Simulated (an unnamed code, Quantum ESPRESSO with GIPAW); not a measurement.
**23Na and 1H NMR of NaOH, calculated**

Aim: the magnetic shielding tensor of every site in NaOH and the field gradients at its nuclei.

Calculated with Quantum ESPRESSO with GIPAW 8.0dev (patched build); DFT, PBEsol, plane-wave PAW (pslibrary 1.0.0 recipes), scalar-relativistic, GIPAW; a patched development version of the program.

### Step 1. Starting point

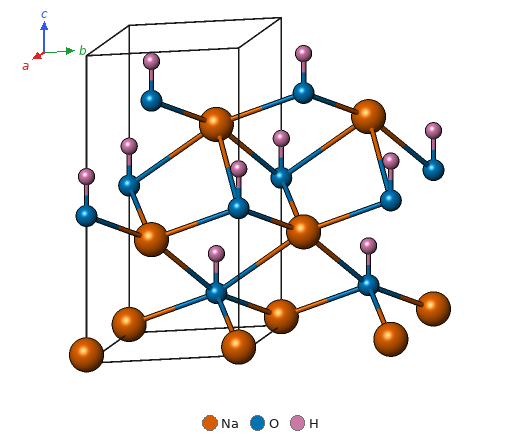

Start, viewed slightly off an axis; sodium orange, oxygen blue, hydrogen pink. 1×2×1 cells are drawn. This picture shows the conventional cell, with its axes. Bonds to atoms that aren't drawn are left out. Some periodic images of atoms are drawn too.

Coordinates:

```cif
data_structure
_symmetry_space_group_name_H-M 'R3m:H'
_symmetry_Int_Tables_number 160
_cell_length_a 3.8113
_cell_length_b 3.8113
_cell_length_c 7.6215
_cell_angle_alpha 90.000
_cell_angle_beta 90.000
_cell_angle_gamma 120.000
_cell_volume 95.88
loop_
_atom_site_label
_atom_site_type_symbol
_atom_site_symmetry_multiplicity
_atom_site_Wyckoff_symbol
_atom_site_fract_x
_atom_site_fract_y
_atom_site_fract_z
_atom_site_occupancy
Na1 Na 3 a 0.33333 0.66667 0.69400 1
O1 O 3 a 0.33333 0.66667 0.14560 1
H1 H 3 a 0.33333 0.66667 0.27361 1
```

The cell is a computed entry of the Materials Project; it need not be the form that is stable at ambient conditions.

This structure had its atoms relaxed beforehand (DFT, PBEsol, plane-wave PAW (pslibrary 1.0.0 recipes), Quantum ESPRESSO with GIPAW), starting from the database entry, since shieldings follow bond lengths closely.

### Step 2. Self-consistent run

The shielding is a linear response of the occupied states, which this run provides. It is converged far beyond what an energy needs, since the response uses the wavefunctions themselves. No empty states are asked for: the response is solved without them. The mesh has a spacing of 0.30 Å⁻¹ at most. The PAW files were made with ld1.x from the pslibrary 1.0.0 recipes, with GIPAW reconstruction switched on.

The input, run_scf.py:

```python
from ase import Atoms
from ase.calculators.espresso import Espresso, EspressoProfile

atoms = Atoms(
    ['Na', 'O', 'H'],
    cell=[
        [1.90565338, 1.10022949, 2.54051233],
        [-1.90565338, 1.10022949, 2.54051233],
        [0.00000000, -2.20045899, 2.54051233],
    ],
    scaled_positions=[
        [0.02732982, 0.02732982, 0.02732982],
        [0.47892879, 0.47892879, 0.47892879],
        [0.60694639, 0.60694639, 0.60694639],
    ],
    pbc=True,
)
atoms.calc = Espresso(
    profile=EspressoProfile(command='mpirun -np 4 pw.x -nk 4', pseudo_dir='./'),
    pseudopotentials={
        'Na': 'Na.pbesol-spn-kjpaw_psl.1.0.0-gipaw.UPF',
        'O': 'O.pbesol-n-kjpaw_psl.1.0.0-gipaw.UPF',
        'H': 'H.pbesol-kjpaw_psl.1.0.0-gipaw.UPF',
    },
    input_data={
        'control': {'calculation': 'scf', 'prefix': 'x', 'outdir': './tmp/'},
        'system': {'ecutwfc': 75, 'ecutrho': 450, 'nbnd': 8},
        'electrons': {'conv_thr': 1.0e-10, 'mixing_beta': 0.7, 'electron_maxstep': 100},
    },
    kpts=(7, 7, 7),
    koffset=(0, 0, 0),
)
print('energy', atoms.get_potential_energy(), 'eV')
```

ASE writes espresso.pwi from it and starts pw.x, whose log goes to espresso.pwo.

The input, espresso.pwi:

```
&CONTROL
   calculation      = 'scf'
   outdir           = './tmp/'
   prefix           = 'x'
   pseudo_dir       = './'
/
&SYSTEM
   nbnd             = 8
   ecutwfc          = 75
   ecutrho          = 450
   ntyp             = 3
   nat              = 3
   ibrav            = 0
/
&ELECTRONS
   electron_maxstep = 100
   conv_thr         = 1e-10
   mixing_beta      = 0.7
/
&IONS
/
&CELL
/
&FCP
/
&RISM
/
ATOMIC_SPECIES
Na 22.98976928 Na.pbesol-spn-kjpaw_psl.1.0.0-gipaw.UPF
O 15.999 O.pbesol-n-kjpaw_psl.1.0.0-gipaw.UPF
H 1.008 H.pbesol-kjpaw_psl.1.0.0-gipaw.UPF

K_POINTS automatic
7 7 7  0 0 0

CELL_PARAMETERS angstrom
1.90565338000000 1.10022949000000 2.54051233000000
-1.90565338000000 1.10022949000000 2.54051233000000
0.00000000000000 -2.20045899000000 2.54051233000000

ATOMIC_POSITIONS angstrom
Na 0.0000000000 -0.0000000003 0.2082952341  
O -0.0000000000 -0.0000000048 3.6501734886  
H -0.0000000000 -0.0000000061 4.6258643623
```

Command:

```console
$ python run_scf.py
```

Output:

```text
Warning: card &CELL ignored
Warning: card &FCP ignored
Warning: card &RISM ignored

     using ibrav=0 with symmetry is DISCOURAGED, use correct ibrav instead

     bravais-lattice index     =            0
     lattice parameter (alat)  =       6.3513  a.u.
     unit-cell volume          =     215.6733 (a.u.)^3
     number of atoms/cell      =            3
     number of atomic types    =            3
     number of electrons       =        16.00
     number of Kohn-Sham states=            8
     kinetic-energy cutoff     =      75.0000  Ry
     charge density cutoff     =     450.0000  Ry
     scf convergence threshold =      1.0E-10
     mixing beta               =       0.7000
     number of iterations used =            8  plain     mixing
     Exchange-correlation= SLA-PW-PSX-PSC
                           (   1   4  10   8   0   0   0)
[...]
Na                9.00    22.98977     Na( 1.00)
     O                 6.00    15.99900     O ( 1.00)
     H                 1.00     1.00800     H ( 1.00)

      6 Sym. Ops. (no inversion) found
[...]
number of k points=    44
[...]
Dense  grid:    34875 G-vectors     FFT dimensions: (  45,  45,  45)

     Smooth grid:    18927 G-vectors     FFT dimensions: (  36,  36,  36)

     Initial potential from superposition of free atoms

     starting charge      15.9936, renormalised to      16.0000
     Starting wfcs are   10 randomized atomic wfcs

     Self-consistent Calculation

     iteration #  1     ecut=    75.00 Ry     beta= 0.70
     Davidson diagonalization with overlap
     ethr =  1.00E-02,  avg # of iterations =  2.0

     total energy              =    -150.59770552 Ry
     estimated scf accuracy    <       0.55192277 Ry

     iteration #  2     ecut=    75.00 Ry     beta= 0.70
     Davidson diagonalization with overlap
     ethr =  3.45E-03,  avg # of iterations =  5.4

     total energy              =    -150.81551881 Ry
     estimated scf accuracy    <       0.64514270 Ry

     iteration #  3     ecut=    75.00 Ry     beta= 0.70
     Davidson diagonalization with overlap
     ethr =  3.45E-03,  avg # of iterations =  2.0

     total energy              =    -150.74398061 Ry
     estimated scf accuracy    <       0.16265173 Ry

[...]
total energy              =    -150.91217129 Ry
[...]
iteration # 31     ecut=    75.00 Ry     beta= 0.70
     Davidson diagonalization with overlap
     ethr =  1.47E-12,  avg # of iterations =  4.8

     total energy              =    -150.91217129 Ry
     estimated scf accuracy    <          2.4E-10 Ry

     iteration # 32     ecut=    75.00 Ry     beta= 0.70
     Davidson diagonalization with overlap
     ethr =  1.47E-12,  avg # of iterations =  4.6

     End of self-consistent calculation
     [one-electron energies left out]

!    total energy              =    -150.91217129 Ry
     total all-electron energy =      -475.407549 Ry
     estimated scf accuracy    <          3.4E-11 Ry

     The total energy is the sum of the following terms:
     one-electron contribution =     -83.61298617 Ry
     hartree contribution      =      48.56274008 Ry
     xc contribution           =     -22.53850344 Ry
     ewald contribution        =     -69.89762783 Ry
     one-center paw contrib.   =     -23.42579393 Ry

     convergence has been achieved in  32 iterations
[...]
JOB DONE.
```

Elapsed: 16 s, on 4 MPI ranks of Arm Neoverse V1, shared host; peak memory 0.32 GiB; 63 s of CPU time.

It converged in 32 cycles to an estimated accuracy of 3e-11 Ry, on 44 irreducible k-points.

### Step 3. Shieldings

The job finds the current that a weak uniform field induces (applied as a long wave, q_gipaw) and the field that this current makes at each nucleus. On atoms with p or d valence electrons much of the paramagnetic part arises close to the nucleus, where the PAW partial waves rebuild the true states. pawproj makes the reconstruction use the PAW data sets' own projectors.

The input, nmr.in:

```
&inputgipaw
  job = 'nmr'
  prefix = 'x'
  tmp_dir = './tmp/'
  restart_mode = 'from_scratch'
  verbosity = 'low'
  q_gipaw = 0.01
  spline_ps = .true.
  conv_threshold = 1.0d-11
  use_nmr_macroscopic_shape = .false.
  pawproj(1) = .true.
  pawproj(2) = .true.
  pawproj(3) = .true.
/
```

Command:

```console
$ mpirun -np 4 gipaw.x -in nmr.in > nmr.out
```

Output:

```text
[banner, memory and clock lines left out]
[a note of our patched build left out]

     Parallelizing q-star over 1 images

     IMPORTANT: XC functional enforced from input :
     Exchange-correlation= PBESOL
                           (   1   4  10   8   0   0   0)
     Any further DFT definition will be discarded
     Please, verify this is what you really want

[...]
projs nearly linearly dependent: l=0  n1,n2= 1, 2  s=  0.99970544
[...]
WARNING: some symmetry operations do not permute x, y and z, so the susceptibility and the shape term are
     wrong: all shieldings move alike (in wurtzite BN nosym gave 13 and 6 ppm more at 3 and 6 points an axis).
     Run pw.x with nosym, and raise the mesh until the susceptibility stays

     alpha_pv=     97.7668 eV

     spline_ps is .false., expect some extrapolation errors

     q-space interpolation up to    90.00 Rydberg

     GIPAW job: nmr
     NMR macroscopic correction: no
[...]
Computing the magnetic susceptibility     isolve=0    ethr=  0.1000E-10
     Starting from scratch
     k-point #    1 of    44      pool #  1    cpu time:       0.5
[...]
End of magnetic susceptibility calculation

     f-sum rule (1st term):
           -12.8267          0.0000         -0.0000
            -0.0000        -12.8267         -0.0000
            -0.0000         -0.0000        -12.8634

     f-sum rule (2nd term):
            -0.5654          0.0000         -0.0000
             0.0000         -0.5654         -0.0000
            -0.0000         -0.0000         -0.5287

     f-sum rule (should be   -13.3900):
           -13.3921          0.0000         -0.0000
            -0.0000        -13.3921         -0.0000
            -0.0000         -0.0000        -13.3921

[... susceptibilities left out ...]
     Contributions to the NMR chemical shifts: -------------------------------

     Macroscopic shape contribution in ppm:                    0.00
             0.0000          0.0000          0.0000
             0.0000          0.0000          0.0000
             0.0000          0.0000          0.0000

     Core contribution in ppm:

     Atom  1  Na  pos: (  0.000000 -0.000000  0.061974)  core sigma:         376.66
     Atom  2  O   pos: ( -0.000000 -0.000000  1.086043)  core sigma:         270.50
     Atom  3  H   pos: ( -0.000000 -0.000000  1.376342)  core sigma:           0.00

     Bare contribution in ppm:

     Atom  1  Na  pos: (  0.000000 -0.000000  0.061974)  bare sigma:         123.92
[...]
Atom  2  O   pos: ( -0.000000 -0.000000  1.086043)  bare sigma:          73.07
[...]
Atom  3  H   pos: ( -0.000000 -0.000000  1.376342)  bare sigma:          23.93
[...]
Diamagnetic contribution in ppm:

     Atom  1  Na  pos: (  0.000000 -0.000000  0.061974)  dia sigma:         108.06
[...]
Atom  2  O   pos: ( -0.000000 -0.000000  1.086043)  dia sigma:          17.43
[...]
Atom  3  H   pos: ( -0.000000 -0.000000  1.376342)  dia sigma:           1.06
[...]
Paramagnetic contribution in ppm:

     Atom  1  Na  pos: (  0.000000 -0.000000  0.061974)  para sigma:         576.59
[...]
Atom  2  O   pos: ( -0.000000 -0.000000  1.086043)  para sigma:         115.78
[...]
Atom  3  H   pos: ( -0.000000 -0.000000  1.376342)  para sigma:           0.00
[...]
Paramagnetic US occ-occ contribution in ppm:

     Atom  1  Na  pos: (  0.000000 -0.000000  0.061974)  para_oo sigma:          -2.07
[...]
Atom  2  O   pos: ( -0.000000 -0.000000  1.086043)  para_oo sigma:          -0.68
[...]
Atom  3  H   pos: ( -0.000000 -0.000000  1.376342)  para_oo sigma:           0.00
[...]
Paramagnetic US L_R Q_R contribution in ppm:

     Atom  1  Na  pos: (  0.000000 -0.000000  0.061974)  para_lq sigma:        -662.32
[...]
Atom  2  O   pos: ( -0.000000 -0.000000  1.086043)  para_lq sigma:        -217.57
[...]
Atom  3  H   pos: ( -0.000000 -0.000000  1.376342)  para_lq sigma:           0.00
[...]
Total NMR chemical shifts in ppm: ---------------------------------------
     (adopting the Simpson convention for anisotropy and asymmetry)-----------

     Atom  1  Na  pos: (  0.000000 -0.000000  0.061974)  Total sigma:         520.84
           527.6246          0.0000         -0.0000
            -0.0000        527.6246          0.0000
             0.0000          0.0000        507.2794

     Na      1    anisotropy:    -20.35    eta:    0.0000
[...]
Atom  2  O   pos: ( -0.000000 -0.000000  1.086043)  Total sigma:         258.52
           246.3351          0.0000          0.0000
            -0.0000        246.3351         -0.0000
             0.0000         -0.0000        282.8908

     O       2    anisotropy:     36.56    eta:    0.0000
[...]
Atom  3  H   pos: ( -0.000000 -0.000000  1.376342)  Total sigma:          24.99
            20.2067          0.0000         -0.0000
             0.0000         20.2067          0.0000
            -0.0000         -0.0000         34.5463

     H       3    anisotropy:     14.34    eta:    0.0000
[...]
```

It took 1.9 min on 4 MPI ranks; peak memory 0.25 GiB.

The f-sum rule is met to 0.0021 of 13.4 (0.02 %). Converged shieldings require that this miss be small, but a small miss does not prove them. gipaw.x warns that with these symmetry operations the susceptibility and the shape term are unreliable; the other terms are not touched.

From the symmetric part of each tensor, with principal values σ11 ≤ σ22 ≤ σ33: σ_iso is their mean, the span is σ33 − σ11 and the skew 3(σ_iso − σ22)/span. (gipaw.x prints an anisotropy in another convention.)

```csv
site,atom no.,atoms in cell,σ_iso (ppm),span (ppm),skew
Na,1,1,520.8,20.3,-1.00
O,2,1,258.5,36.6,1.00
H,3,1,24.99,14.34,1.00
```

The macroscopic shape term is switched off. For a spherical sample the valence susceptibility of this run would add about 7 ppm to every site, a rough estimate, since the susceptibility converges slowly and lacks part of the PAW terms, above all in hexagonal and trigonal cells. Differences within the crystal don't depend on it, but shieldings of different compounds can't be compared to better than a few ppm without it.

An axis of order three or more runs through Na, O and H, so two principal values coincide and the skew is ±1. In this run the largest span is that of O (site symmetry 3m), with principal values 246.3, 246.3 and 282.9 ppm. On O the most shielded direction lies along its short bond to H: a field along the bond can't mix the bonding orbital with those across it, so the paramagnetic term is smallest there. On H the most shielded direction lies along its short bond to O.

How the isotropic values are made up (ppm). The core part is that of the free atom's core; bare is the current of the smooth valence states; the last two are what the PAW spheres add to the diamagnetic and the paramagnetic current:

```csv
site,core,bare,"reconstruction, dia","reconstruction, para"
Na,376.7,123.9,108.1,-87.8
O,270.5,73.1,17.4,-102.5
H,0.0,23.9,1.1,0.0
```

(Continued in part 2 of 2.)

[Banner, clock, file and message-heading lines were taken out of the pw.x and gipaw.x logs.]

[Logs are printed without paths, hosts, clocks, repeated set-up lines and the standing remarks that a program may print on its own settings, such as how far it seeks lower states.]

[Hosts, paths, dates, database ids (printed as entryN), source tags and the programs' standing remarks are cut or masked in the printed files.]

[Where no reference line passes its bar on scatter, no shift is given, so a measured shift of this compound may stand uncompared.]
